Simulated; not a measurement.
## Single-point calculation, with input and output: C₃HSe (charge −1)

System: C₃HSe, charge −1, SMILES C#C[C-]=[Se].
Method: RKS PBE0-D4/def2-TZVPPD.

The geometry is a minimum found at another level. The geometry comes from this level: PBE0-D4/def2-TZVPD.

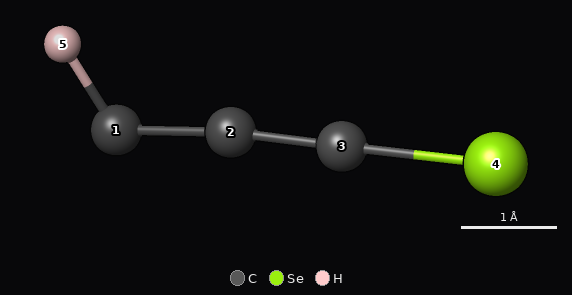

Figure 1. The structure as given in the input (ball-and-stick view, seen at an oblique angle; atoms are numbered from 1 in the order of the input).

Input
```yaml
crystal:
  periodic: [false, false, false]
  atoms:
    - {symbol: C, position_ang: [0.674257, 0.397113, -1.361629]}
    - {symbol: C, position_ang: [0.120320, -0.029602, -0.234477]}
    - {symbol: C, position_ang: [-0.378365, -0.569533, 0.794356]}
    - {symbol: Se, position_ang: [-1.076334, -1.298545, 2.232616]}
    - {symbol: H, position_ang: [0.660133, 1.500568, -1.430865]}
basis:
  gaussian: {orbitals: "def2-TZVPPD.json"}
total_charge: -1
hamiltonian: {xc: pbe0, dispersion: d4}
output: {orbitals: {seedname: orbitals}}
```

Hardware: 2 threads of Intel Xeon, 15 GiB of memory available, shared host.

Run as:
```bash
dft run in.yaml --threads 2 --pin off --events-out ev --progress --plain --max-ram 4352MiB
```

What the program printed
```
Functional definition: PBE0
  name "PBE0"
  cite "Adamo & Barone, J. Chem. Phys. 110, 6158 (1999) doi:10.1063/1.478522"
  cite "Perdew, Burke & Ernzerhof, Phys. Rev. Lett. 77, 3865 (1996) doi:10.1103/PhysRevLett.77.3865"
  parent pbe
  parameter a = 0.25
  parameter kappa = 0.804
  parameter beta = 0.06672455060314922
  exchange = (1 - a)*pbe_x(kappa = kappa, mu = beta*pi^2/3) + a*exact_x
  correlation = pbe_c(beta = beta)
1034 factors; their error is unknown
mean field evaluation 1: about -68458.1080 eV, gradient 4.4e1 eV
mean field evaluation 2: about -68392.5064 eV, gradient 1.1e2 eV
mean field evaluation 4: about -68462.9178 eV, gradient 1.6e1 eV
mean field evaluation 8: about -68463.5359 eV, gradient 2.5e-1 eV
mean field evaluation 16: about -68463.8292 eV, gradient 9.3e-5 eV
mean field -68463.82917064 eV, -2515.9993155709 hartree, gradient 4.2e-5 eV, S^2 0.000000; 0 other end points of the search recorded, 0 dependent functions left out
reference -68463.82920949 eV, -2515.9993169985 hartree; 27, 27 occupied and 158, 158 virtual orbitals, 1034 factors
Total energy: -68463.92965055 eV, -2516.0030081395 hartree
```

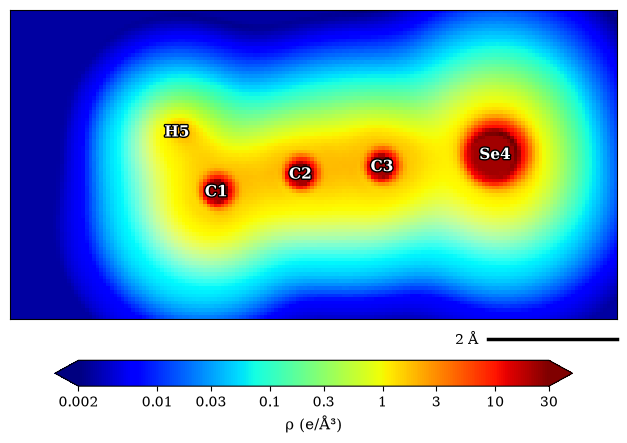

Figure 2. Electron density on the molecular plane. C–C (1.33 Å): ρ is about 2.3 e/Å³ halfway.

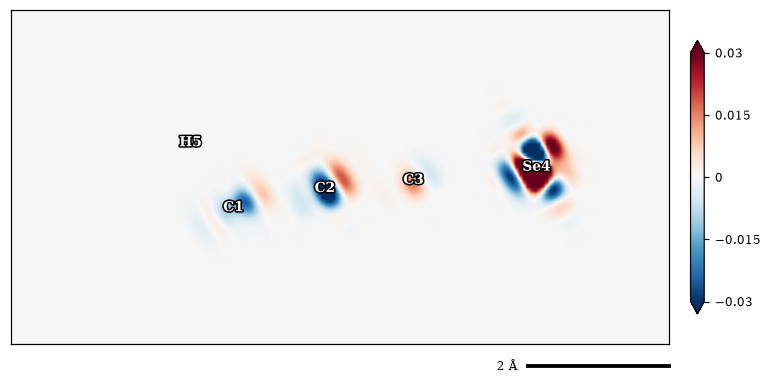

Figure 3. One frontier orbital on the molecular plane (values in Å⁻³ᐟ²; the overall sign is arbitrary). The HOMO−1, at −2.33 eV.

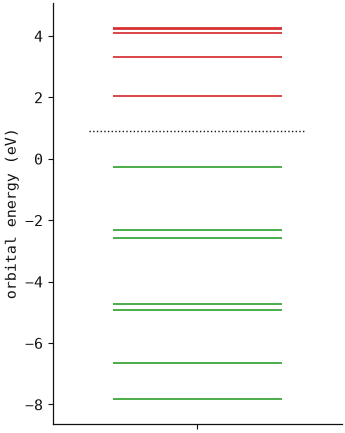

Figure 4. Orbital energies near the frontier; the dotted line parts filled from empty levels, and levels within 0.02 eV of each other stand side by side. Highest filled −0.25 eV, lowest empty 2.03 eV, 2.28 eV apart.

Results in brief

| quantity | value |
| --- | --- |
| outcome | converged |
| total energy | −68463.9297 eV |
| mean-field energy | −68463.8292 eV |
| dispersion energy | −0.1004 eV |
| SCF solution under orbital rotations | stable |
| HOMO | −0.25 eV |
| LUMO | 2.03 eV |
| wall time | 2.9 s (CPU time 5.4 s) |
| peak memory | 0.41 GiB |
